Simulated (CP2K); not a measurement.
**C2H3FO (acetyl fluoride) at AM1**

Aim: the vertical singlet–triplet gap of C2H3FO (acetyl fluoride) at AM1, from 2 runs. 

The results are computed with CP2K 2026.2.

3 further runs of the same task are left out: 3 set aside as unsound or not needed.

**Measured values to compare with.**

NIST CCCBDB quotes, for the gas: dipole moment 2.96 D.

How close the calculation comes is told below.

**1. The structure to begin with**

C2H3FO has 7 atoms, charge 0, and is taken as a singlet. As SMILES, `CC(=O)F`. The shape is that of a PBE0-D4/def2-TZVP optimisation.

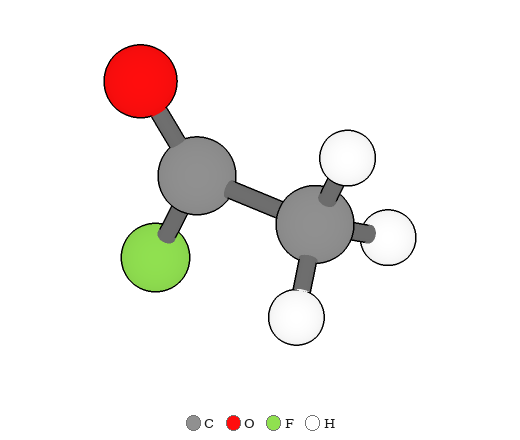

Viewed from a chosen angle; carbon grey, oxygen red, fluorine green, hydrogen white.

**2. A single-point energy at AM1**

Input file qs.inp:

```
&GLOBAL
   PROJECT_NAME qs
   RUN_TYPE ENERGY
   PRINT_LEVEL MEDIUM
&END

&FORCE_EVAL
   METHOD QUICKSTEP
   &DFT
      CHARGE 0
      MULTIPLICITY 1
      &QS
         METHOD AM1
         EPS_DEFAULT 1.0E-10
         &SE
            &COULOMB
               CUTOFF [angstrom] 50
               RC_RANGE [angstrom] 0
            &END
            &EXCHANGE
               CUTOFF [angstrom] 50
               RC_RANGE [angstrom] 0
            &END
         &END
      &END
      # no periodic images
      &POISSON
         PERIODIC NONE
         POISSON_SOLVER ANALYTIC
      &END
      # SCF settings
      &SCF
         SCF_GUESS ATOMIC
         EPS_SCF 1.0E-06
         MAX_SCF 30
         &OT ON
            MINIMIZER DIIS
            PRECONDITIONER FULL_ALL
         &END
         &OUTER_SCF
            EPS_SCF 1.0E-06
            MAX_SCF 8
         &END
      &END
      &PRINT
         &MOMENTS
            PERIODIC F
            REFERENCE COM
            MAX_MOMENT 1
         &END
         &MO_CUBES
            NLUMO 1
            NHOMO -1
            WRITE_CUBE F
         &END
         &HIRSHFELD OFF
         &END
      &END
   &END
   &SUBSYS
      &CELL
         ABC [angstrom] 15 13.7 15.2
         PERIODIC NONE
      &END
      &COORD
         C      0.485310     0.015050     0.443640
         C     -0.694890    -0.034350    -0.460580
         O     -1.835410    -0.165690    -0.191770
         F     -0.310690     0.097630    -1.749400
         H      0.165320    -0.091900     1.476660
         H      1.180650    -0.783140     0.176830
         H      1.009710     0.962410     0.304610
      &END
      &TOPOLOGY
         &CENTER_COORDINATES
         &END
      &END
   &END
&END
```

Command:

```console
$ OMP_NUM_THREADS=1 cp2k.psmp qs.inp > qs.out
```

The log of the run, shortened:

```text
CP2K| version string:                                       CP2K version 2026.2
[...]
 GLOBAL| Method name                                                        CP2K
[...]
 GLOBAL| Run type                                                         ENERGY
[...]
                             - Atoms:                                          7
[...]
                             - Spherical basis functions:                     19
[...]
 Number of electrons:                                                         24
[...]
     1 OT DIIS     0.15E+00    0.0     0.43901700       -35.6256022369 -3.56E+01
[...]
     5 OT DIIS     0.15E+00    0.0     0.00000077       -40.5434234474 -3.39E-10
  *** SCF run converged in     5 steps ***
  Core-core repulsion energy [eV]:                           1554.07073122028191
  Core Hamiltonian energy [eV]:                             -1808.28765204342858
  Two-electron integral energy [eV]:                        -1698.05147492460378
  Electronic energy [eV]:                                   -2657.31338950573081
  Total energy [eV]:                                        -1103.24265828544867
  Atomic reference energy [eV]:                              1099.21189385684056
  Heat of formation [kcal/mol]:                               -92.95164326957503
[...]
 SE_DIPOLE| Moment [Debye]         -2.40087192      -0.14896581      -1.17638584
 SE_DIPOLE| Derivative [a.u.]       0.00000000       0.00000000       0.00000000
 *** WARNING in qs_scf_post_se.F:140 :: Printing of MO cube files not ***
 *** implemented for Semi-Empirical method.                           ***
 ENERGY| Total FORCE_EVAL ( QS ) energy [hartree]            -40.543423447375829
[...]
```

It took 0.54 s on 1 thread of Arm Neoverse V1, shared host.

**3. The triplet at the same level**

Input file qs.inp:

```
&GLOBAL
    PROJECT qs
    RUN_TYPE ENERGY
    PRINT_LEVEL MEDIUM
&END GLOBAL

&FORCE_EVAL
    METHOD QS
    &DFT
        MULTIPLICITY 3
        SPIN_POLARIZED T
        &QS
            METHOD AM1
            EPS_DEFAULT 1.0E-10
            &SE
                &COULOMB
                    CUTOFF [angstrom] 50
                    RC_RANGE [angstrom] 0
                &END COULOMB
                &EXCHANGE
                    CUTOFF [angstrom] 50
                    RC_RANGE [angstrom] 0
                &END EXCHANGE
            &END SE
        &END QS
        &POISSON
            PERIODIC NONE
            POISSON_SOLVER ANALYTIC
        &END POISSON
        &SCF
            SCF_GUESS ATOMIC
            EPS_SCF 1.0E-06
            MAX_SCF 30
            &OT
                MINIMIZER DIIS
                PRECONDITIONER FULL_ALL
            &END OT
            &OUTER_SCF
                EPS_SCF 1.0E-06
                MAX_SCF 8
            &END OUTER_SCF
        &END SCF
        &PRINT
            &MOMENTS
                PERIODIC F
                REFERENCE COM
                MAX_MOMENT 1
            &END MOMENTS
            &MO_CUBES
                NLUMO 1
                NHOMO -1
                WRITE_CUBE F
            &END MO_CUBES
            &HIRSHFELD OFF
            &END HIRSHFELD
        &END PRINT
    &END DFT
    &SUBSYS
        &CELL
            ABC 15 13.7 15.2
            PERIODIC NONE
        &END CELL
        &COORD
            C      0.485310     0.015050     0.443640
            C     -0.694890    -0.034350    -0.460580
            O     -1.835410    -0.165690    -0.191770
            F     -0.310690     0.097630    -1.749400
            H      0.165320    -0.091900     1.476660
            H      1.180650    -0.783140     0.176830
            H      1.009710     0.962410     0.304610
        &END COORD
        &TOPOLOGY
            &CENTER_COORDINATES
            &END CENTER_COORDINATES
        &END TOPOLOGY
    &END SUBSYS
&END FORCE_EVAL
```

Command:

```console
$ OMP_NUM_THREADS=1 cp2k.psmp -i qs.inp -o qs.out
```

The log of the run, shortened:

```text
CP2K| version string:                                       CP2K version 2026.2
[...]
 GLOBAL| Method name                                                        CP2K
[...]
 GLOBAL| Run type                                                         ENERGY
[...]
                             - Atoms:                                          7
[...]
                             - Spherical basis functions:                     19
[...]
 Number of electrons:                                                         13
[...]
     1 OT DIIS     0.15E+00    0.0     0.24113393       -35.4144280974 -3.54E+01
[...]
    21 OT DIIS     0.15E+00    0.0     0.00000093       -40.4125276730 -1.80E-09
  *** SCF run converged in    21 steps ***
  Core-core repulsion energy [eV]:                           1554.07073122028191
  Core Hamiltonian energy [eV]:                             -1785.03531488096291
  Two-electron integral energy [eV]:                        -1737.43243892486862
  Electronic energy [eV]:                                   -2653.75153434339745
  Total energy [eV]:                                        -1099.68080312311531
  Atomic reference energy [eV]:                              1099.21189385684056
  Heat of formation [kcal/mol]:                               -10.81330542048534
[...]
 SE_DIPOLE| Moment [Debye]         -1.18142119      -0.01649077      -1.35624578
 SE_DIPOLE| Derivative [a.u.]       0.00000000       0.00000000       0.00000000
 *** WARNING in qs_scf_post_se.F:140 :: Printing of MO cube files not ***
 *** implemented for Semi-Empirical method.                           ***
 ENERGY| Total FORCE_EVAL ( QS ) energy [hartree]            -40.412527672978264
[...]
```

It took 1.1 s on 1 thread of Arm Neoverse V1, shared host.

**4. Outcome**

At AM1:

```
                                        quantity           value
                           singlet: total energy    -40.54342 Eh
                          singlet: dipole moment          2.68 D
                      singlet: heat of formation  -93.0 kcal/mol
                           triplet: total energy    -40.41253 Eh
                          triplet: dipole moment          1.80 D
                      triplet: heat of formation  -10.8 kcal/mol
vertical energy of the triplet above the singlet        3.562 eV
```

At this shape the triplet lies 3.56 eV (344 kJ/mol) above the singlet. The measured dipole moment is 2.96 D (NIST CCCBDB); the computed value is 0.28 D (10 %) too low.
